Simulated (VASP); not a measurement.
# A VASP study of LaCoPO (PBE + D3(BJ) + U): structure first, properties next, part 2 of 8

How well does PBE + D3(BJ) + U reproduce what experiment finds for LaCoPO? The cell is relaxed first, and properties follow on it. The start is a computed cell from the Materials Project.

VASP 6.6.1; PBE with D3(BJ), DFT+U (Co d 3 eV), spin-polarised from a ferromagnetic start; plane waves and PAW (La, Co, P, O).

So far: The structure; Full relaxation (PBE + D3(BJ) + U).

### Step 2. Full relaxation (PBE + D3(BJ) + U) (continued)

OUTCAR, selected parts (step 2):

```text
ion  position               nearest neighbor table
   1  0.000  0.500  0.847-   7 2.36   8 2.36   7 2.36   8 2.36
   2  0.500  0.000  0.153-   7 2.36   8 2.36   8 2.36   7 2.36
   3  0.500  0.500  0.500-   5 2.22   6 2.22   5 2.22   6 2.22   4 2.82   4 2.82   4 2.82   4 2.82

  LATTYP: Found a simple tetragonal cell.
 ALAT       =     3.9912560000
 C/A-ratio  =     2.0707581774

 Subroutine GETGRP returns: Found 16 space group operations
 (whereof  8 operations were pure point group operations)

The static configuration has the point symmetry D_2d.
 The point group associated with its full space group is D_4h.

 Found     12 irreducible k-points:

   k-points           NKPTS =     12   k-points in BZ     NKDIM =     12   number of bands    NBANDS=     46

   dimension x,y,z NGX =    30 NGY =   30 NGZ =   64
   dimension x,y,z NGXF=    60 NGYF=   60 NGZF=  128

   ENCUT  =  520.0 eV  38.22 Ry    6.18 a.u.   7.42  7.42 15.37*2*pi/ulx,y,z

   NELECT =      62.0000    total number of electrons

 k-points in reciprocal lattice and weights: Automatic mesh
   0.00000000  0.00000000  0.00000000       0.013
   0.20000000  0.00000000  0.00000000       0.053
   0.40000000  0.00000000  0.00000000       0.053
   0.20000000  0.20000000  0.00000000       0.053
   0.40000000  0.20000000  0.00000000       0.107
   0.40000000  0.40000000  0.00000000       0.053
   0.00000000  0.00000000  0.33333333       0.027
   0.20000000  0.00000000  0.33333333       0.107
   0.40000000  0.00000000  0.33333333       0.107
   0.20000000  0.20000000  0.33333333       0.107
   0.40000000  0.20000000  0.33333333       0.213
   0.40000000  0.40000000  0.33333333       0.107

 Edisp (eV)   -2.90247

atom =   3  type =  2  l = 2

 onsite density matrix

spin component  1

  0.9227  0.0000  0.0000  0.0000  0.0000
  0.0000  0.8262  0.0000  0.0000  0.0000
  0.0000  0.0000  0.8535  0.0000  0.0000
  0.0000  0.0000  0.0000  0.8262 -0.0000
  0.0000  0.0000  0.0000 -0.0000  0.7585

spin component  2

  0.3616  0.0000  0.0000 -0.0000 -0.0000
  0.0000  0.7926 -0.0000  0.0000 -0.0000
  0.0000 -0.0000  0.7603 -0.0000  0.0000
 -0.0000  0.0000 -0.0000  0.7926  0.0000
 -0.0000 -0.0000  0.0000  0.0000  0.7496

 occupancies and eigenvectors

  o =  0.3616  v =  0.0000  0.0000  0.0000  0.0000  0.0000  1.0000  0.0000  0.0000  0.0000  0.0000      0.0000  0.0000  0.0000  0.0000  0.0000  0.0000  0.0000  0.0000  0.0000  0.0000
  o =  0.7496  v =  0.0000  0.0000  0.0000  0.0000  0.0000  0.0000  0.0000 -0.0000 -0.0000  1.0000      0.0000  0.0000  0.0000  0.0000  0.0000  0.0000  0.0000  0.0000  0.0000  0.0000
  o =  0.7585  v =  0.0000 -0.0000 -0.0000 -0.0000  1.0000  0.0000  0.0000  0.0000  0.0000  0.0000      0.0000  0.0000  0.0000  0.0000  0.0000  0.0000  0.0000  0.0000  0.0000  0.0000
  o =  0.7603  v =  0.0000  0.0000  0.0000  0.0000  0.0000  0.0000 -0.0000 -1.0000 -0.0000 -0.0000      0.0000  0.0000  0.0000  0.0000  0.0000  0.0000  0.0000  0.0000  0.0000  0.0000
  o =  0.7926  v =  0.0000  0.0000  0.0000  0.0000  0.0000  0.0000 -0.0709  0.0000 -0.9975 -0.0000      0.0000  0.0000  0.0000  0.0000  0.0000  0.0000  0.0000  0.0000  0.0000  0.0000
  o =  0.7926  v =  0.0000  0.0000  0.0000  0.0000  0.0000  0.0000  0.9975  0.0000 -0.0709 -0.0000      0.0000  0.0000  0.0000  0.0000  0.0000  0.0000  0.0000  0.0000  0.0000  0.0000
  o =  0.8262  v =  0.0000 -1.0000 -0.0000  0.0000 -0.0000  0.0000  0.0000  0.0000  0.0000  0.0000      0.0000  0.0000  0.0000  0.0000  0.0000  0.0000  0.0000  0.0000  0.0000  0.0000
  o =  0.8262  v =  0.0000 -0.0000 -0.0000 -1.0000 -0.0000  0.0000  0.0000  0.0000  0.0000  0.0000      0.0000  0.0000  0.0000  0.0000  0.0000  0.0000  0.0000  0.0000  0.0000  0.0000
  o =  0.8535  v =  0.0000 -0.0000  1.0000 -0.0000  0.0000  0.0000  0.0000  0.0000  0.0000  0.0000      0.0000  0.0000  0.0000  0.0000  0.0000  0.0000  0.0000  0.0000  0.0000  0.0000
  o =  0.9227  v =  1.0000  0.0000  0.0000  0.0000  0.0000  0.0000  0.0000  0.0000  0.0000  0.0000      0.0000  0.0000  0.0000  0.0000  0.0000  0.0000  0.0000  0.0000  0.0000  0.0000

atom =   4  type =  2  l = 2

 onsite density matrix

spin component  1

  0.9227 -0.0000  0.0000  0.0000  0.0000
 -0.0000  0.8262  0.0000  0.0000  0.0000
  0.0000  0.0000  0.8535 -0.0000  0.0000
  0.0000  0.0000 -0.0000  0.8262 -0.0000
  0.0000  0.0000  0.0000 -0.0000  0.7585

spin component  2

  0.3616  0.0000  0.0000 -0.0000 -0.0000
  0.0000  0.7926 -0.0000  0.0000 -0.0000
  0.0000 -0.0000  0.7603  0.0000 -0.0000
 -0.0000  0.0000  0.0000  0.7926  0.0000
 -0.0000 -0.0000 -0.0000  0.0000  0.7496

 occupancies and eigenvectors

  o =  0.3616  v =  0.0000  0.0000  0.0000  0.0000  0.0000  1.0000  0.0000  0.0000  0.0000  0.0000      0.0000  0.0000  0.0000  0.0000  0.0000  0.0000  0.0000  0.0000  0.0000  0.0000
  o =  0.7496  v =  0.0000  0.0000  0.0000  0.0000  0.0000  0.0000  0.0000  0.0000 -0.0000  1.0000      0.0000  0.0000  0.0000  0.0000  0.0000  0.0000  0.0000  0.0000  0.0000  0.0000
  o =  0.7585  v =  0.0000  0.0000 -0.0000 -0.0000  1.0000  0.0000  0.0000  0.0000  0.0000  0.0000      0.0000  0.0000  0.0000  0.0000  0.0000  0.0000  0.0000  0.0000  0.0000  0.0000
  o =  0.7603  v =  0.0000  0.0000  0.0000  0.0000  0.0000  0.0000 -0.0000  1.0000  0.0000 -0.0000      0.0000  0.0000  0.0000  0.0000  0.0000  0.0000  0.0000  0.0000  0.0000  0.0000
  o =  0.7926  v =  0.0000  0.0000  0.0000  0.0000  0.0000  0.0000  0.0166 -0.0000  0.9999 -0.0000      0.0000  0.0000  0.0000  0.0000  0.0000  0.0000  0.0000  0.0000  0.0000  0.0000
  o =  0.7926  v =  0.0000  0.0000  0.0000  0.0000  0.0000  0.0000  0.9999  0.0000 -0.0166 -0.0000      0.0000  0.0000  0.0000  0.0000  0.0000  0.0000  0.0000  0.0000  0.0000  0.0000
  o =  0.8262  v =  0.0000 -0.0088 -0.0000 -1.0000 -0.0000  0.0000  0.0000  0.0000  0.0000  0.0000      0.0000  0.0000  0.0000  0.0000  0.0000  0.0000  0.0000  0.0000  0.0000  0.0000
  o =  0.8262  v =  0.0000 -1.0000  0.0000  0.0088  0.0000  0.0000  0.0000  0.0000  0.0000  0.0000      0.0000  0.0000  0.0000  0.0000  0.0000  0.0000  0.0000  0.0000  0.0000  0.0000
  o =  0.8535  v =  0.0000 -0.0000 -1.0000  0.0000 -0.0000  0.0000  0.0000  0.0000  0.0000  0.0000      0.0000  0.0000  0.0000  0.0000  0.0000  0.0000  0.0000  0.0000  0.0000  0.0000
  o =  0.9227  v =  1.0000  0.0000  0.0000  0.0000  0.0000  0.0000  0.0000  0.0000  0.0000  0.0000      0.0000  0.0000  0.0000  0.0000  0.0000  0.0000  0.0000  0.0000  0.0000  0.0000

 average (electrostatic) potential at core
       1 -94.1884       2 -94.1884       3 -79.2423       4 -79.2423       5 -79.9724
       6 -79.9724       7 -66.4170       8 -66.4170

 E-fermi :   8.7763

 spin component 1
 k-point     1 :       0.0000    0.0000    0.0000
  band No.  band energies     occupation
    ...
     27       6.7243      1.00000
     28       6.8565      1.00000
     29       7.5908      1.00000
     30       7.5908      1.00000
     31       7.9396      1.00000
     32      10.4534      0.00000
     33      10.5839      0.00000
     34      10.9224      0.00000
     35      10.9224      0.00000
     36      11.0326      0.00000
    ...

 k-point     2 :       0.2000    0.0000    0.0000
  band No.  band energies     occupation
    ...
     27       6.6472      1.00000
     28       6.6829      1.00000
     29       7.0939      1.00000
     30       7.9514      1.00000
     31       7.9596      1.00000
     32       9.7443      0.00000
     33      10.4358      0.00000
     34      10.4991      0.00000
     35      10.9073      0.00000
     36      11.4917      0.00000
    ...

 k-point     3 :       0.4000    0.0000    0.0000
  band No.  band energies     occupation
    ...
     27       6.3580      1.00000
     28       6.4180      1.00000
     29       7.0608      1.00000
     30       7.5536      1.00000
     31       8.7589      0.68877
     32       9.4104      0.00000
     33       9.6484      0.00000
     34       9.8640      0.00000
     35      11.2560      0.00000
     36      11.4022      0.00000
    ...

 k-point     4 :       0.2000    0.2000    0.0000
  band No.  band energies     occupation
    ...
     27       6.5814      1.00000
     28       6.7654      1.00000
     29       6.9554      1.00000
     30       7.4867      1.00000
     31       7.8706      1.00000
     32       9.4226      0.00000
     33       9.4342      0.00000
     34       9.9256      0.00000
     35      11.4874      0.00000
     36      11.6502      0.00000
    ...

 k-point     5 :       0.4000    0.2000    0.0000
  band No.  band energies     occupation
    ...
     28       6.6299      1.00000
     29       6.8922      1.00000
     30       7.4037      1.00000
     31       7.9201      1.00000
     32       8.6131      1.00000
     33       8.9531      0.00000
     34       9.2771      0.00000
     35      11.6446      0.00000
     36      11.7865      0.00000
     37      11.8729      0.00000
    ...

 k-point     6 :       0.4000    0.4000    0.0000
  band No.  band energies     occupation
    ...
     30       7.1574      1.00000
     31       7.3450      1.00000
     32       7.7112      1.00000
     33       7.9391      1.00000
     34       8.2530      1.00000
     35      11.7526      0.00000
     36      11.7871      0.00000
     37      11.8673      0.00000
     38      11.9466      0.00000
     39      12.0430      0.00000
    ...

 Edisp (eV)   -2.90087

  Total       0.04518     0.04518    -0.00604     0.00000     0.00000    -0.00000
  in kB       0.57068     0.57068    -0.07628     0.00000     0.00000    -0.00000
  external pressure =        0.36 kB  Pullay stress =        0.00 kB

  energy-cutoff  :      520.00
  volume of cell :      126.83
      direct lattice vectors                 reciprocal lattice vectors
     3.960204074  0.000000000  0.000000000     0.252512240  0.000000000  0.000000000
     0.000000000  3.960204074  0.000000000     0.000000000  0.252512240 -0.000000000
     0.000000000  0.000000000  8.087031129    -0.000000000 -0.000000000  0.123654773

 POSITION                                       TOTAL-FORCE (eV/Angst)
 -----------------------------------------------------------------------------------
      0.00000      1.98010      6.83001         0.000000     -0.000000     -0.002701
      1.98010      3.96020      1.25702         0.000000      0.000000      0.002701
      1.98010      1.98010      4.04352         0.000000      0.000000      0.000000
      0.00000      0.00000      4.04352         0.000000      0.000000      0.000000
      1.98010      3.96020      5.01550        -0.000000     -0.000000     -0.003842
      0.00000      1.98010      3.07153         0.000000      0.000000      0.003842
      0.00000      0.00000      0.00000         0.000000      0.000000      0.000000
      1.98010      1.98010      0.00000         0.000000     -0.000000      0.000000
 -----------------------------------------------------------------------------------
    total drift:                                0.000000      0.000000      0.000000

  FREE ENERGIE OF THE ION-ELECTRON SYSTEM (eV)
  ---------------------------------------------------
  free  energy   TOTEN  =       -58.2047000958 eV

  energy  without entropy=      -58.2037721928  energy(sigma->0) =      -58.20423614

 reached required accuracy - stopping structural energy minimisation

 total charge
# of ion       s       p       d       f       tot
--------------------------------------------------
    1        2.022   5.684   0.700   0.249   8.654
    2        2.022   5.684   0.700   0.249   8.654
    3        0.458   0.542   7.606   0.000   8.607
    4        0.458   0.542   7.606   0.000   8.607
    5        1.033   1.468   0.000   0.000   2.502
    6        1.033   1.468   0.000   0.000   2.502
    7        1.572   3.478   0.000   0.000   5.050
    8        1.572   3.478   0.000   0.000   5.050
--------------------------------------------------
tot         10.169  22.346  16.612   0.498  49.625

 magnetization (x)
# of ion       s       p       d       f       tot
--------------------------------------------------
    1       -0.000  -0.000   0.001  -0.003  -0.003
    2       -0.000  -0.000   0.001  -0.003  -0.003
    3        0.013  -0.005   0.731   0.000   0.740
    4        0.013  -0.005   0.731   0.000   0.740
    5        0.001  -0.002   0.000   0.000  -0.001
    6        0.001  -0.002   0.000   0.000  -0.001
    7       -0.000  -0.003   0.000   0.000  -0.003
    8       -0.000  -0.003   0.000   0.000  -0.003
--------------------------------------------------
tot          0.027  -0.020   1.464  -0.006   1.465

[... 6 further parts left out ...]
```

The magnetic state follows from one typed start and may not be the lowest. The k-mesh is coarse for a metal. The run keeps the 16 symmetry operations of its start, so it cannot find a distortion of lower symmetry.

Step by step:

| step | energy less that of the first step (eV) | largest force (eV/Å) | pressure (GPa) | volume (Å³) |
| --- | --- | --- | --- | --- |
| 1 | 0.0000 | 0.1024 | -3.74 | 131.66 |
| 2 | -0.0006 | 0.7173 | 4.06 | 124.47 |
| 3 | -0.0448 | 0.3375 | -0.02 | 127.98 |
| 4 | -0.0552 | 0.1062 | 0.01 | 127.31 |
| 5 | -0.0568 | 0.0723 | 0.03 | 126.97 |
| 6 | -0.0568 | 0.0777 | 0.02 | 126.94 |
| 7 | -0.0581 | 0.0284 | -0.01 | 126.90 |
| 8 | -0.0583 | 0.0160 | -0.04 | 126.88 |
| 9 | -0.0583 | 0.0135 | -0.03 | 126.88 |
| 10 | -0.0583 | 0.0112 | -0.05 | 126.88 |
| 11 | -0.0582 | 0.0152 | -0.05 | 126.89 |
| 12 | -0.0583 | 0.0107 | -0.06 | 126.88 |
| 13 | -0.0583 | 0.0127 | 0.07 | 126.76 |
| 14 | -0.0583 | 0.0038 | 0.04 | 126.83 |

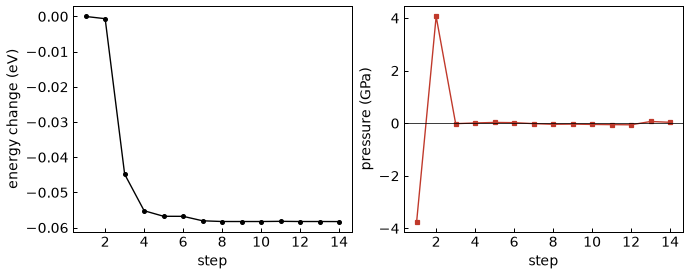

Energy and pressure along the relaxation.

| conventional cell, symmetrised | before | after | change |
| --- | --- | --- | --- |
| a (Å) | 3.991 | 3.960 | -0.8 % |
| b (Å) | 3.991 | 3.960 | -0.8 % |
| c (Å) | 8.265 | 8.087 | -2.2 % |
| volume (Å³/atom) | 16.46 | 15.85 | -3.7 % |

The atoms that moved most (Å, as changes of fractional coordinates times the final cell):

| atom | dx | dy | dz | length |
| --- | --- | --- | --- | --- |
| La2 | 0.000 | 0.000 | 0.019 | 0.019 |
| La1 | 0.000 | 0.000 | -0.019 | 0.019 |
| P5 | 0.000 | 0.000 | 0.015 | 0.015 |
| P6 | 0.000 | 0.000 | -0.015 | 0.015 |

The relaxed structure:

```xyz
8
Lattice="3.9602 0.0000 0.0000 0.0000 3.9602 0.0000 0.0000 0.0000 8.0870" Properties=species:S:1:pos:R:3 pbc="T T T"
La    0.0000    1.9801    6.8300
La    1.9801    0.0000    1.2570
Co    1.9801    1.9801    4.0435
Co    0.0000    0.0000    4.0435
P     1.9801    0.0000    5.0155
P     0.0000    1.9801    3.0715
O     0.0000    0.0000    0.0000
O     1.9801    1.9801    0.0000
```

Numbers from this step:

```yaml
electrons: 62
bands: 46
irreducible_k_points: 12
symmetry_operations: 16
free_energy_toten: -58.2047 eV
energy_at_zero_smearing: -58.2042 eV
fermi_energy: 8.776 eV
pressure: 0.03550 GPa
moment_of_the_cell_from_the_last_line_of_the_log: 1.36 μB
metallic: yes
scf_cycles_over_all_ionic_steps: 132
```

Spin moment in the PAW sphere by atom:

| atom | spin moment in the PAW sphere (μB) |
| --- | --- |
| La1 | -0.003 |
| La2 | -0.003 |
| Co3 | 0.740 |
| Co4 | 0.740 |
| P5 | -0.001 |
| P6 | -0.001 |
| O7 | -0.003 |
| O8 | -0.003 |

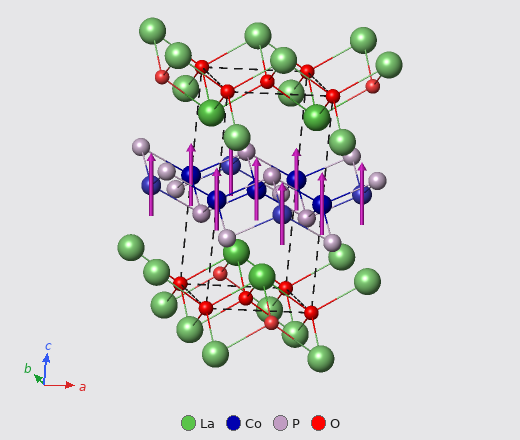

Spin moment in the PAW sphere as arrows, the longest 0.74 μB. Up and down stand for the sign. Arrows give size and sign along the axis of quantisation, drawn up and down the page. Some periodic images of atoms are drawn too.

It ends with a largest force of 0.004 eV/Å and a pressure of 0.04 GPa.

Measured cost of this study's runs, whether or not they are used above (VASP, PBE+U+D3(BJ), spin-polarised, LaCoPO, 8 atoms, cutoff 520 eV), all on 4 MPI ranks of Intel Xeon Platinum 8559C (Emerald Rapids), shared host:

| run | k-mesh | runs | wall time |
| --- | --- | --- | --- |
| cell relaxation | 5×5×3 | 2 | 52 s to 6.8 min each |
| SCF | 5×5×3 | 1 | 46 s |
| SCF and bands | 5×5×3 | 1 | 4.4 min |
| SCF and DOS | 7×7×4 | 1 | 2.4 min |
| finite displacements | 8×8×4 | 1 | 57 min |

(Part 2 of 8 ends here.)

[Lines on the potential files, build, host, timing and source positions are cut from VASP's logs without a mark.]

[Logs are printed without paths, hosts, clocks, repeated set-up lines and the standing remarks that a program may print on its own settings, such as how far it seeks lower states.]

[Hosts, paths, dates, database ids (printed as entryN), source tags and the programs' standing remarks are cut or masked in the printed files.]

[A measured line is paired with the nearest computed mode of its activity, which favours agreement.]

[In band tables of VASP the shares of atoms and orbitals are scaled to a sum of 1 inside the atoms' spheres.]
